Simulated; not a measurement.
# Co3Si: single-point calculation

Co3Si (8 atoms in the cell), computed with DFT PBE, scalar-relativistic, plane waves, PAW; levels and slopes on a dense k mesh at the converged density, no spin polarisation.

The structure derives from a Materials Project entry. Figures and captions count atoms from 1; the log counts them from 0 in places.

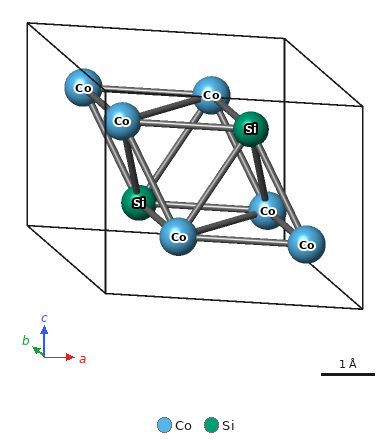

*The structure as given in the input (ball-and-stick view of the cell of the calculation, seen slightly off an axis).*

The input:
```yaml
crystal:
  lattice:
    - [4.97647024, 0.0, 0.0]
    - [-2.48823512, 4.30974965, 0.0]
    - [0.0, 0.0, 3.972794]
  atoms:
    - { symbol: Co, position: [0.16747201, 0.33494401, 0.75] }
    - { symbol: Co, position: [0.66505599, 0.832528, 0.75] }
    - { symbol: Co, position: [0.16747201, 0.832528, 0.75] }
    - { symbol: Co, position: [0.832528, 0.66505599, 0.25] }
    - { symbol: Co, position: [0.33494401, 0.16747201, 0.25] }
    - { symbol: Co, position: [0.832528, 0.16747201, 0.25] }
    - { symbol: Si, position: [0.66666667, 0.33333333, 0.75] }
    - { symbol: Si, position: [0.33333333, 0.66666667, 0.25] }
basis:
  ecutwfc: 420
kpoints:
  mp_grid: { grid: [12, 12, 10] }
hamiltonian:
  xc: pbe
scf:
  occupations: { method: gaussian, width: 0.05 }
output:
  forces: true
  eigenvalues: true
  eigenstates:
    nscf_kmesh: { grid: [24, 24, 26] }
    top_band: c6
    de_dk: true
    localisation: true
  stress: true
checkpoint:
  write: ck
  compress: false
  write_wavefunctions: false
  write_every: 100000
```

Machine: 2 threads of Intel Xeon (Sapphire Rapids), 32 GiB of memory available, shared host.

Launch command:
```bash
dft run input.yaml --threads 2 --pin off --max-ram 5120MiB --backend cpu --events-out ev --progress --plain --runs-dir out
```

The program's output:
```
Engine: dft, x86_64-unknown-linux-gnu
Pseudopotentials: kind: paw
Pseudopotential: Co, paw, valence charge 17, recommended cutoff 420 eV (normal), Co.paw
Pseudopotential: Si, paw, valence charge 4, recommended cutoff 420 eV (normal), Si.paw
Functional definition: PBE
  parameter kappa = 0.804
  parameter beta = 0.06672455060314922
  exchange = pbe_x(kappa = kappa, mu = beta*pi^2/3)
  correlation = pbe_c(beta = beta)
Crystal: 8 atoms, lattice volume = 85.206 Å³
Basis set: ecut = 420 eV, 1675 PW (Γ), exchange–correlation on 72×72×54 points (8 copies of the dense FFT grid, shifted against one another)
Bands: 66, of which v1, the nominal top of the filled ones, is band 55 counted from 1 (54 counted from 0)
Symmetry: 24 space group operations
Space group: P63/mmc (ITA 194), of the structure as read, at distance tolerance 4.4e-5 Å
k-points: 114 of 1440
Non-local potential: Co, projectors of the file, l = 0: 3, l = 1: 2, l = 2: 3, l = 3: 1
Non-local potential: Si, projectors of the file, l = 0: 2, l = 1: 2, l = 2: 2
PAW form: soft (Blöchl's): semilocal exchange-correlation on the pseudo side does not see the compensation charge
PAW one-centre angular grid: Co, 590 points (default); XC on 64 Gauss nodes
PAW one-centre angular grid: Si, 110 points (default); XC on 64 Gauss nodes
Initial density: superposition of atomic densities (neutral atoms: chi_scale 0, normalization atom), corrected by the library's trained network
Initial wavefunctions: pseudopotential atomic-orbital guess
Functional: x = pbe(κ = 0.804, μ = 0.2195149727645171), c = pbe(β = 0.06672455060314922)
SCF iter   1: F=—  HF=-32030.644835 eV  |F-HF|=—  |Δ(HF+E_count)|=         —  Δρ=1.00e-2  dr2=3.28e-2  ethr=1.77e-3  ⟨swp⟩=5.9  Hψ=26753  notcnv=0  defer=9
preconditioner: auto → Kerker (q_TF=auto, 2.847 Å⁻¹)  [metal: Δε(μ)=0.002 eV  Ē_g=5.491 eV  σ=0.050 eV  W_gap=0.02  n_scr=26 (ndim 8)  ℏωp=31.7 eV  f_vac=0.000  D(μ)=12.56/eV (n_scr^D=192)]
SCF iter   2: F=—  HF=-32030.641325 eV  |F-HF|=—  |Δ(HF+E_count)|=   3.51e-3  Δρ=4.27e-3  dr2=5.33e-3  ethr=2.98e-5  ⟨swp⟩=2.0  Hψ=12986  notcnv=0  defer=415
SCF iter   3: F=—  HF=-32030.640864 eV  |F-HF|=—  |Δ(HF+E_count)|=   4.61e-4  Δρ=1.04e-3  dr2=5.18e-4  ethr=4.85e-6  ⟨swp⟩=1.1  Hψ=7123  notcnv=0  defer=415
SCF iter   4: F=—  HF=-32030.640864 eV  |F-HF|=—  |Δ(HF+E_count)|=   1.40e-7  Δρ=3.00e-4  dr2=4.14e-5  ethr=4.71e-7  ⟨swp⟩=2.0  Hψ=9594  notcnv=0  defer=415
SCF iter   5: F=—  HF=-32030.640850 eV  |F-HF|=—  |Δ(HF+E_count)|=   1.37e-5  Δρ=6.45e-5  dr2=1.68e-6  ethr=3.77e-8  ⟨swp⟩=2.0  Hψ=10572  notcnv=0  defer=415
SCF iter   6: F=—  HF=-32030.640852 eV  |F-HF|=—  |Δ(HF+E_count)|=   1.54e-6  Δρ=2.44e-5  dr2=2.11e-7  ethr=1.53e-9  ⟨swp⟩=2.0  Hψ=10694  notcnv=0  defer=415
SCF iter   7: F=—  HF=-32030.640852 eV  |F-HF|=—  |Δ(HF+E_count)|=   8.74e-8  Δρ=1.48e-5  dr2=8.72e-8  ethr=1.92e-10  ⟨swp⟩=2.0  Hψ=13298  notcnv=0  defer=415
SCF iter   8: F=—  HF=-32030.640852 eV  |F-HF|=—  |Δ(HF+E_count)|=   1.59e-8  Δρ=2.50e-6  dr2=1.48e-9  ethr=7.93e-11  ⟨swp⟩=2.1  Hψ=9454  notcnv=0  defer=415
SCF iter   9: F=—  HF=-32030.640852 eV  |F-HF|=—  |Δ(HF+E_count)|=  9.46e-11  Δρ=6.82e-7  dr2=2.11e-10  ethr=1.34e-12  ⟨swp⟩=2.1  Hψ=13373  notcnv=0  defer=415
SCF iter  10: F=—  HF=-32030.640852 eV  |F-HF|=—  |Δ(HF+E_count)|=  2.18e-11  Δρ=2.37e-7  dr2=2.61e-11  ethr=1.00e-12  ⟨swp⟩=1.0  Hψ=7080  notcnv=0  defer=415
SCF iter  11: F=-32030.640852 eV  HF=-32030.640852 eV  |F-HF|=0.00e0  |Δ(HF+E_count)|=  1.46e-11  Δρ=1.07e-7  dr2=7.37e-12  ethr=1.00e-12  ⟨swp⟩=9.1  Hψ=35844  notcnv=0
SCF 1 converged in 11 iterations: F = -32030.640852 eV  dr2 = 7.37e-12
  greatest PAW one-centre occupation: 1.000 electrons in one spin orbital (limit 2), on the Co atom at site 3 (counted from 0), in its partial waves of l = 1
```

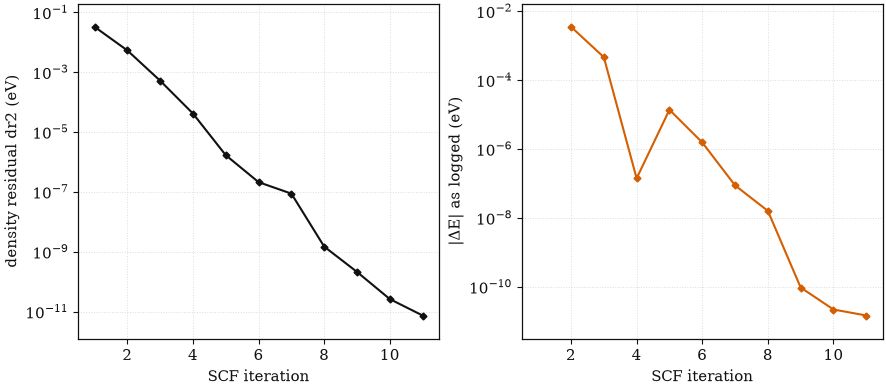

*Convergence of the self-consistent field: density residual dr2 and size of the energy change against the SCF iteration.*

The residual falls at every step.

```
NSCF: frozen V_eff on 854 k-points
SCF converged after 11 iterations
Free energy (F): -32030.640852 eV
Harris-Foulkes:  -32030.640852 eV  (|F-HF|=0.00e0)
Internal energy: -32030.625093 eV  (E = F + TS)
E sigma→0 (E₀):  -32030.632972 eV
Entropy (-TS):   -0.015759 eV (-1.970 meV/atom)
Fermi energy:    17.958554 eV
--- Per-component energies (eV) ---
  E_band       = -1429.186520
  E_kinetic    = 2823.962397
  E_local      = -19207.272176  (includes V_loc(G=0)·N_el)
  E_nonlocal   = 2776.286159
  E_hartree    = 8228.222184
  E_xc         = -1071.619750
  E_vxc        = -1334.702317  (∫ρ·V_xc dr)
  E_paw        = -10119.386614  (= ΣΔE_a)
  E_vpaw       = -2943.905814  (= ΣTr[D̂ρ^β])
  E_aug_tail   = 0.000459  (compensation charges beyond the density's cutoff)
  E_ewald      = -15460.817752
  E_smearing   = -0.015759  (= −TS)
  E_closure    = -0.000000  (closes the sum)
  Σ components = -32030.640852   (vs F -32030.640852, Δ=0.00e0)
--- Forces (eV/Å), atoms counted from 1 ---
  atom   1  Co     0.00000000    -0.18457890    -0.00000000
  atom   2  Co     0.15985001     0.09228945     0.00000000
  atom   3  Co    -0.15985001     0.09228945     0.00000000
  atom   4  Co    -0.00000000     0.18457890     0.00000000
  atom   5  Co    -0.15985001    -0.09228945    -0.00000000
  atom   6  Co     0.15985001    -0.09228945    -0.00000000
  atom   7  Si     0.00000000    -0.00000000    -0.00000000
  atom   8  Si    -0.00000000     0.00000000     0.00000000
  max |Σ_I F_I| component: 8.33e-17 eV/Å
--- Stress (GPa, compression-positive) ---
       -3.901210      -0.000000       0.000000
       -0.000000      -3.901210       0.000000
        0.000000       0.000000      -4.344190
  P = ⅓ Tr σ = -4.0489 GPa (-40.489 kbar)
--- Band table (eV; the first three rows and the last of 114) ---
  k-point 0: bands = ["-76.8911", "-76.8517", "-76.8517", "-76.8466", "-76.8299", "-76.8299", "-40.3059", "-40.2963", "-40.2365", "-40.2231", "-40.2231", "-40.2147", "-40.2147", "-40.2020", "-40.2020", "-40.1447", "-40.0928", "-40.0928", "-40.0542", "-40.0525", "-40.0365", "-40.0365", "-40.0331", "-40.0331", "6.0616", "9.8275", "13.1998", "13.2783", "13.2783", "13.3771", "13.3771", "13.7680", "13.8517", "14.4052", "14.4052", "14.7613", "14.7613", "15.0728", "15.7015", "15.8077", "15.9875", "16.1723", "16.1723", "16.2994", "16.2994", "17.0966", "17.0966", "17.2348", "17.2348", "17.5396", "17.5396", "17.5614", "17.5614", "17.6425", "18.3455", "18.4909", "18.5245", "18.6372", "19.0346", "19.0346", "19.8240", "19.8240", "21.4304", "22.6154", "24.6088", "24.6088"]
  k-point 1: bands = ["-76.8900", "-76.8512", "-76.8512", "-76.8477", "-76.8304", "-76.8304", "-40.3038", "-40.2959", "-40.2433", "-40.2433", "-40.2340", "-40.2080", "-40.2080", "-40.1907", "-40.1907", "-40.1425", "-40.0904", "-40.0904", "-40.0594", "-40.0547", "-40.0367", "-40.0367", "-40.0330", "-40.0330", "6.1529", "9.7808", "13.1626", "13.2995", "13.2995", "13.4451", "13.4451", "13.5970", "13.8020", "14.4447", "14.4447", "14.7413", "14.7413", "15.0649", "15.7133", "15.9375", "16.0359", "16.2364", "16.2364", "16.2598", "16.2598", "17.0896", "17.0896", "17.1757", "17.1757", "17.5445", "17.5493", "17.5493", "17.5529", "17.5529", "18.3183", "18.4434", "18.5211", "18.6092", "18.9530", "18.9530", "19.7681", "19.7681", "21.8655", "22.2872", "24.4257", "24.4257"]
  k-point 2: bands = ["-76.8869", "-76.8508", "-76.8496", "-76.8496", "-76.8320", "-76.8320", "-40.2987", "-40.2949", "-40.2613", "-40.2613", "-40.2256", "-40.2229", "-40.2229", "-40.1618", "-40.1618", "-40.1359", "-40.0858", "-40.0858", "-40.0744", "-40.0613", "-40.0372", "-40.0372", "-40.0332", "-40.0332", "6.4224", "9.6168", "12.8891", "13.2282", "13.3637", "13.3637", "13.6265", "13.6265", "13.8984", "14.5576", "14.5576", "14.6982", "14.6982", "15.0859", "15.5637", "16.1539", "16.1539", "16.1787", "16.4026", "16.4026", "16.4446", "17.0539", "17.0539", "17.0544", "17.0544", "17.2463", "17.5237", "17.5237", "17.5533", "17.5533", "18.1423", "18.4104", "18.5115", "18.5266", "18.7402", "18.7402", "19.5885", "19.5885", "21.7491", "22.8577", "24.0180", "24.0180"]
  k-point 113: bands = ["-76.8559", "-76.8559", "-76.8538", "-76.8538", "-76.8408", "-76.8408", "-40.2597", "-40.2597", "-40.2446", "-40.2446", "-40.2216", "-40.2216", "-40.1524", "-40.1524", "-40.1514", "-40.1514", "-40.1054", "-40.1054", "-40.0958", "-40.0958", "-40.0679", "-40.0679", "-40.0512", "-40.0512", "9.0963", "9.0963", "11.2547", "11.2547", "12.4874", "12.4874", "14.3130", "14.3130", "14.4497", "14.4497", "15.1573", "15.1573", "15.2416", "15.2416", "15.4605", "15.4605", "16.0483", "16.0483", "16.2748", "16.2748", "16.3940", "16.3940", "16.8694", "16.8694", "16.9888", "16.9888", "17.4900", "17.4900", "17.5839", "17.5839", "17.9239", "17.9239", "18.1871", "18.1871", "18.2033", "18.2033", "20.9760", "20.9760", "22.7903", "22.7903", "23.5073", "23.5073"]
--- Fermi surface from the table of eigenstates, both spin states counted (twice the sheets' area in a run without spin) ---
  How far the three rows differ hints at the mesh's error and does not bound it.
  reading                E - E_F (eV)   area (Å⁻²)  resistivity times mean free path along x, y, z (Ω·m²), under one mean free path over the surface
  by tetrahedra               -0.0060       30.833  1.7413e-15  1.7413e-15  5.3275e-16
  by the states' slopes       -0.0054       30.580  1.7098e-15  1.7098e-15  5.4610e-16
  on every second point       -0.0083       26.262  1.7756e-15  1.7756e-15  6.8929e-16
```

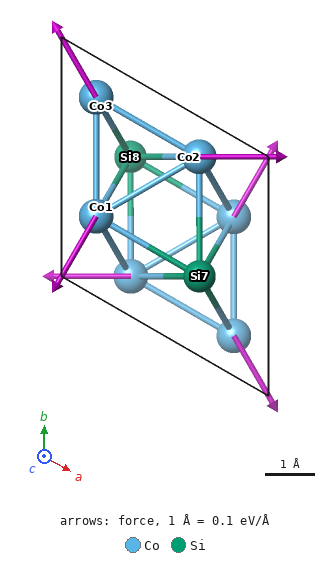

*Forces on the atoms as pink arrows (ball-and-stick view of the cell of the calculation, along the c axis; atoms are numbered from 1 in the order of the input).*

The largest act on all 6 Co atoms (0.18 eV/Å). The geometry is not a stationary point of this energy.

Summary:

| quantity | value |
| --- | --- |
| outcome | converged |
| space group (tolerance 0.01 Å) | P6₃/mmc (194) |
| electrons treated | 110 |
| free energy | −32030.6409 eV |
| Fermi energy | 17.959 eV |
| pressure | −4.05 GPa |
| largest force (length of the vector) | 0.185 eV/Å |
| wall time | 90 s (CPU time 3 min) |
| peak memory | 2 GiB |

Notes:

The run has no spin polarisation, so a magnetic state may lie lower.
